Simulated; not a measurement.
# AlN: a line through a two-coordinate scan

One line of a two-coordinate grid on AlN (P6_3/mmc, No. 194; 8 atoms in the cell): amplitude of mode 5 (275 cm⁻¹) is varied, at amplitude of mode 4 (170 cm⁻¹) = −0.150 Å.

Method: DFT LDA, scalar-relativistic, plane waves, PAW.

9 further runs of the same task are left out: 9 set aside as unsound or not needed. Runs told in other sessions of the task aren't counted.

### Step 1. The structure to begin with

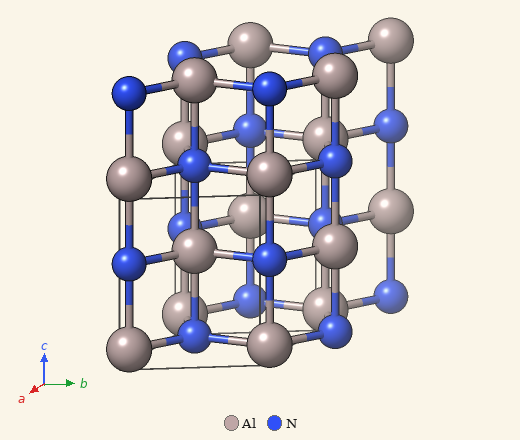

The starting structure, seen slightly off an axis (aluminium light grey, nitrogen blue). 2×2×2 cells are drawn.

Coordinates:

```
Al N
1.0
     3.27586    0.00000    0.00000
    -1.63793    2.83698    0.00000
     0.00000    0.00000    4.10069
Al N
2 2
Direct
  0.33333 0.66667 0.75000
  0.66667 0.33333 0.25000
  0.33333 0.66667 0.25000
  0.66667 0.33333 0.75000
```

It goes back to an entry of the Materials Project, which need not be the stable form.

It is the result of an earlier relaxation at this level (volume 9.53 Å³/atom; gap on the mesh: 3.62 eV).

### Step 2. Plan of the line

The energy is mapped over two normal modes frozen in (zone-centre modes of the cell shown, which folds in the wave vector (0, 1/2, 0) of the primitive cell).

The axes are (1) amplitude of mode 4 (170 cm⁻¹), largest displacement: 11 values from −0.187 Å; (2) amplitude of mode 5 (275 cm⁻¹), largest displacement: 11 values from −0.199 Å.

Nothing else is relaxed (the cell and all other modes fixed). Energies count from the relaxed high-symmetry cell. Points are written as (first, second).

The modes come from a phonon run on the reference cell, made beforehand.

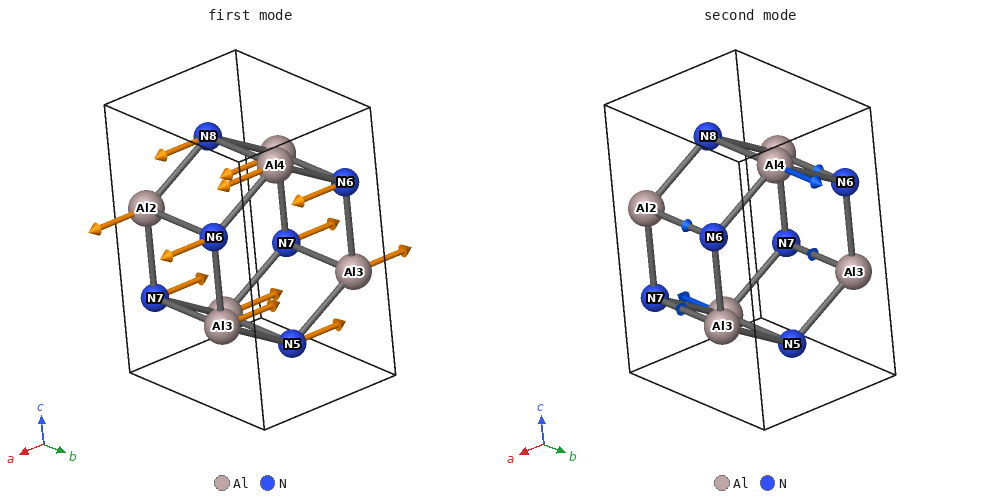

The reference structure; its two panels give the patterns of the first and the second mode as arrows.

The patterns, per unit of each coordinate (Å):

| atom | x1 | y1 | z1 | x2 | y2 | z2 |
| --- | --- | --- | --- | --- | --- | --- |
| Al1 | 1.000 | 0.000 | 0.000 | 0.000 | 0.000 | 1.000 |
| Al2 | -1.000 | 0.000 | 0.000 | 0.000 | 0.000 | -1.000 |
| Al3 | 1.000 | 0.000 | 0.000 | 0.000 | 0.000 | 1.000 |
| Al4 | -1.000 | 0.000 | 0.000 | 0.000 | 0.000 | -1.000 |
| N5 | 0.973 | 0.000 | 0.000 | 0.000 | 0.000 | 0.078 |
| N6 | -0.973 | 0.000 | 0.000 | 0.000 | 0.000 | -0.078 |
| N7 | 0.973 | 0.000 | 0.000 | 0.000 | 0.000 | 0.078 |
| N8 | -0.973 | 0.000 | 0.000 | 0.000 | 0.000 | -0.078 |

### Step 3. Grid point (−0.150 Å, −0.199 Å)

The input, input.yaml:

```yaml
crystal:
  lattice:
    - [-3.2758593877, 0.0, 0.0]
    - [0.0, 0.0, -4.1006874301]
    - [0.0, -5.6739548979, 0.0]
  atoms:
    - { symbol: Al, position: [0.5456674058, 0.2985284488, 0.1666666667] }
    - { symbol: Al, position: [0.9543325942, 0.2014715512, 0.6666666667] }
    - { symbol: Al, position: [1.0456674058, 0.7985284488, 0.3333333333] }
    - { symbol: Al, position: [0.4543325942, 0.7014715512, 0.8333333333] }
    - { symbol: "N", position: [0.5444373168, 0.7537918346, 0.1666666667] }
    - { symbol: "N", position: [0.9555626832, 0.7462081654, 0.6666666667] }
    - { symbol: "N", position: [1.0444373168, 0.2537918346, 0.3333333333] }
    - { symbol: "N", position: [0.4555626832, 0.2462081654, 0.8333333333] }
basis:
  ecutwfc: 520.0
kpoints:
  mp_grid: { grid: [8, 6, 4] }
hamiltonian:
  xc: lda
  pseudopotentials: { kind: paw, paw: { folder: soft_1 } }
scf:
  occupations: { method: gaussian, width: 0.05 }
output:
  forces: true
  stress: true
  eigenvalues: true
```

Started as:

```
> dft run input.yaml --threads 2 --pin off --max-ram 4096MiB --backend cpu --events-out ev --progress --plain --runs-dir out
```

The program printed, shortened:

```text
Warning: <dir> the record states the generating functional pbe (its physics header spells it `PBE`), which answers neither for hamiltonian.xc's functional nor for the lda family's — results may be inconsistent (PPs are generated against a specific XC)
[...]
Warning: RAYON_NUM_THREADS=2 ignored (pool sized by the plan → 2); use --threads N
[...]
Pseudopotentials: kind: paw
Pseudopotential: Al, paw, valence charge 3, recommended cutoff 420 eV (normal), <dir>
Pseudopotential: N, paw, valence charge 5, recommended cutoff 420 eV (normal), <dir>
Functional definition: SPW92
[...]
Crystal: 8 atoms, lattice volume = 76.220 Å³
Basis set: ecut = 520 eV, 2055 PW (Γ)
Bands: 24, of which v1, the nominal top of the filled ones, is band 16 counted from 1 (15 counted from 0)
Symmetry: 4 space group operations
Space group: P21/c (ITA 14), of the structure as read, at distance tolerance 4.2e-5 Å
k-points: 78 of 192
[...]
SCF iter   1: F=—  HF=-3563.969595 eV  |F-HF|=—  |Δ(HF+E_count)|=         —  Δρ=1.39e-1  dr2=1.78e1  ethr=3.10e-3  ⟨swp⟩=6.9  Hψ=10047  notcnv=0
[...]
SCF iter   7: F=-3557.864421 eV  HF=-3557.864421 eV  |F-HF|=1.15e-9  |Δ(HF+E_count)|=   2.77e-8  Δρ=1.89e-6  dr2=1.89e-9  ethr=2.68e-10  ⟨swp⟩=2.0  Hψ=5979  notcnv=0
[...]
SCF converged after 7 iterations
Free energy (F): -3557.864421 eV
[...]
E sigma→0 (E₀):  -3557.864421 eV
Fermi energy:    10.806749 eV
[...]
--- Forces (eV/Å), atoms counted from 1 ---
  atom   1  Al     0.36608311    -0.31873264     1.86268765
  atom   2  Al    -0.36608311    -0.31873264    -1.86268765
  atom   3  Al     0.36608311     0.31873264     1.86268765
  atom   4  Al    -0.36608311     0.31873264    -1.86268765
  atom   5  N      0.26089603     0.30904400    -0.28375478
  atom   6  N     -0.26089603     0.30904400     0.28375478
  atom   7  N      0.26089603    -0.30904400    -0.28375478
  atom   8  N     -0.26089603    -0.30904400     0.28375478
[...]
--- Stress (GPa, compression-positive) ---
       -3.658764       0.000000      -1.812653
        0.000000      -0.680095       0.000000
       -1.812653       0.000000      13.914750
  P = ⅓ Tr σ = 3.1920 GPa (31.920 kbar)
--- Band table (eV; the first three rows and the last of 78) ---
  k-point 0: bands = ["-7.7464", "-5.7702", "-4.5262", "-3.8284", "2.1378", "2.6104", "4.3273", "4.6104", "4.8602", "5.5415", "5.7217", "6.5648", "7.5582", "7.6730", "7.8064", "9.0483", "12.5652", "13.0834", "13.5186", "16.2199", "16.2877", "17.2538", "17.3703"]
[...]
```

Wall time 12 s (2 threads of Arm Neoverse N1, shared host); peak memory 0.41 GiB.

On the map this point reads 0.85 eV.

### Step 4. Grid point (−0.150 Å, −0.119 Å)

The input, input.yaml:

```yaml
crystal:
  lattice:
    - [-3.2758593877, 0.0, 0.0]
    - [0.0, 0.0, -4.1006874301]
    - [0.0, -5.6739548979, 0.0]
  atoms:
    - { symbol: Al, position: [0.5456674058, 0.2791170693, 0.1666666667] }
    - { symbol: Al, position: [0.9543325942, 0.2208829307, 0.6666666667] }
    - { symbol: Al, position: [1.0456674058, 0.7791170693, 0.3333333333] }
    - { symbol: Al, position: [0.4543325942, 0.7208829307, 0.8333333333] }
    - { symbol: "N", position: [0.5444373168, 0.7522751008, 0.1666666667] }
    - { symbol: "N", position: [0.9555626832, 0.7477248992, 0.6666666667] }
    - { symbol: "N", position: [1.0444373168, 0.2522751008, 0.3333333333] }
    - { symbol: "N", position: [0.4555626832, 0.2477248992, 0.8333333333] }
basis:
  ecutwfc: 520.0
kpoints:
  mp_grid: { grid: [8, 6, 4] }
hamiltonian:
  xc: lda
  pseudopotentials: { kind: paw, paw: { folder: soft_1 } }
scf:
  occupations: { method: gaussian, width: 0.05 }
output:
  forces: true
  stress: true
  eigenvalues: true
```

Started as:

```
> dft run input.yaml --threads 2 --pin off --max-ram 4096MiB --backend cpu --events-out ev --progress --plain --runs-dir out
```

The program printed, shortened:

```text
Warning: <dir> the record states the generating functional pbe (its physics header spells it `PBE`), which answers neither for hamiltonian.xc's functional nor for the lda family's — results may be inconsistent (PPs are generated against a specific XC)
[...]
Warning: RAYON_NUM_THREADS=2 ignored (pool sized by the plan → 2); use --threads N
[...]
[... 4 set-up lines as earlier in the session ...]
[...]
Crystal: 8 atoms, lattice volume = 76.220 Å³
Basis set: ecut = 520 eV, 2055 PW (Γ)
Bands: 24, of which v1, the nominal top of the filled ones, is band 16 counted from 1 (15 counted from 0)
[... 2 set-up lines as earlier in the session ...]
k-points: 78 of 192
[...]
SCF iter   1: F=—  HF=-3564.234377 eV  |F-HF|=—  |Δ(HF+E_count)|=         —  Δρ=1.37e-1  dr2=1.74e1  ethr=3.10e-3  ⟨swp⟩=7.1  Hψ=10048  notcnv=0  defer=2
[...]
SCF iter   7: F=-3558.302546 eV  HF=-3558.302546 eV  |F-HF|=1.01e-9  |Δ(HF+E_count)|=   2.39e-8  Δρ=1.70e-6  dr2=1.56e-9  ethr=2.21e-10  ⟨swp⟩=2.0  Hψ=5968  notcnv=0
[...]
SCF converged after 7 iterations
Free energy (F): -3558.302546 eV
[...]
E sigma→0 (E₀):  -3558.302546 eV
Fermi energy:    10.885648 eV
[...]
--- Forces (eV/Å), atoms counted from 1 ---
  atom   1  Al     0.41500632     0.01910845     0.96296696
  atom   2  Al    -0.41500632     0.01910845    -0.96296696
  atom   3  Al     0.41500632    -0.01910845     0.96296696
  atom   4  Al    -0.41500632    -0.01910845    -0.96296696
  atom   5  N      0.24573456     0.27244538    -0.03880667
  atom   6  N     -0.24573456     0.27244538     0.03880667
  atom   7  N      0.24573456    -0.27244538    -0.03880667
  atom   8  N     -0.24573456    -0.27244538     0.03880667
[...]
--- Stress (GPa, compression-positive) ---
       -2.337056       0.000000      -1.053457
        0.000000      -0.802657       0.000000
       -1.053457       0.000000       3.893355
  P = ⅓ Tr σ = 0.2512 GPa (2.512 kbar)
--- Band table (eV; the first three rows and the last of 78) ---
[... band rows left out ...]
[...]
```

Wall time 12 s (2 threads of Arm Neoverse N1, shared host); peak memory 0.41 GiB.

Energy on the map's scale: 0.42 eV.

### Step 5. Changing settings: ecutwfc left out

Edit input.yaml of step 4 so:

```diff
@@ -14,4 +14,2 @@
     - { symbol: "N", position: [0.4555626832, 0.2477248992, 0.8333333333] }
-basis:
-  ecutwfc: 520.0
 kpoints:
@@ -25,3 +23,3 @@
   forces: true
+  eigenvalues: true
   stress: true
-  eigenvalues: true
```

Started as:

```
> dft run input.yaml --threads 2 --pin off --max-ram 4096MiB --backend cpu --events-out ev --progress --plain --runs-dir out
```

The program printed, shortened:

```text
Warning: <dir> the record states the generating functional pbe (its physics header spells it `PBE`), which answers neither for hamiltonian.xc's functional nor for the lda family's — results may be inconsistent (PPs are generated against a specific XC)
[...]
Warning: RAYON_NUM_THREADS=2 ignored (pool sized by the plan → 2); use --threads N
[...]
[... 4 set-up lines as earlier in the session ...]
[...]
Crystal: 8 atoms, lattice volume = 76.220 Å³
Basis set: ecut = 420 eV, 1469 PW (Γ)
Bands: 24, of which v1, the nominal top of the filled ones, is band 16 counted from 1 (15 counted from 0)
[... 2 set-up lines as earlier in the session ...]
k-points: 78 of 192
[...]
SCF iter   1: F=—  HF=-3564.217541 eV  |F-HF|=—  |Δ(HF+E_count)|=         —  Δρ=1.37e-1  dr2=1.74e1  ethr=3.10e-3  ⟨swp⟩=7.1  Hψ=10007  notcnv=0  defer=1
[...]
SCF iter   7: F=-3558.289126 eV  HF=-3558.289126 eV  |F-HF|=1.88e-10  |Δ(HF+E_count)|=   2.81e-8  Δρ=1.31e-6  dr2=6.05e-10  ethr=2.44e-10  ⟨swp⟩=2.0  Hψ=5944  notcnv=0
[...]
SCF converged after 7 iterations
Free energy (F): -3558.289126 eV
[...]
E sigma→0 (E₀):  -3558.289126 eV
Fermi energy:    10.885016 eV
[...]
--- Forces (eV/Å), atoms counted from 1 ---
  atom   1  Al     0.41508770     0.01900475     0.96285314
  atom   2  Al    -0.41508770     0.01900475    -0.96285314
  atom   3  Al     0.41508770    -0.01900475     0.96285314
  atom   4  Al    -0.41508770    -0.01900475    -0.96285314
  atom   5  N      0.24605195     0.27244022    -0.03834216
  atom   6  N     -0.24605195     0.27244022     0.03834216
  atom   7  N      0.24605195    -0.27244022    -0.03834216
  atom   8  N     -0.24605195    -0.27244022     0.03834216
[...]
--- Stress (GPa, compression-positive) ---
       -2.345537       0.000000      -1.053745
        0.000000      -0.814883       0.000000
       -1.053745       0.000000       3.881737
  P = ⅓ Tr σ = 0.2404 GPa (2.404 kbar)
--- Band table (eV; the first three rows and the last of 78) ---
[... band rows left out ...]
[...]
```

Run time: 8.1 s. Hardware: 2 threads of Arm Neoverse N1, shared host; peak memory 0.37 GiB.

| run | ending | energy change | pressure (GPa) | gap (eV) | force (eV/Å) | cycles | time |
| --- | --- | --- | --- | --- | --- | --- | --- |
| step 4 | converged | 0 | 0.3 | 3.54 | 1.05 | 7 | 12 s |
| variant | converged | +1.7 meV/atom | 0.2 | 3.54 | 1.05 | 7 | 8.1 s |

Changing the cutoff moves the energy by +1.7 meV/atom. Cost: 8.1 s against 12 s.

[end of part 1 of 2]
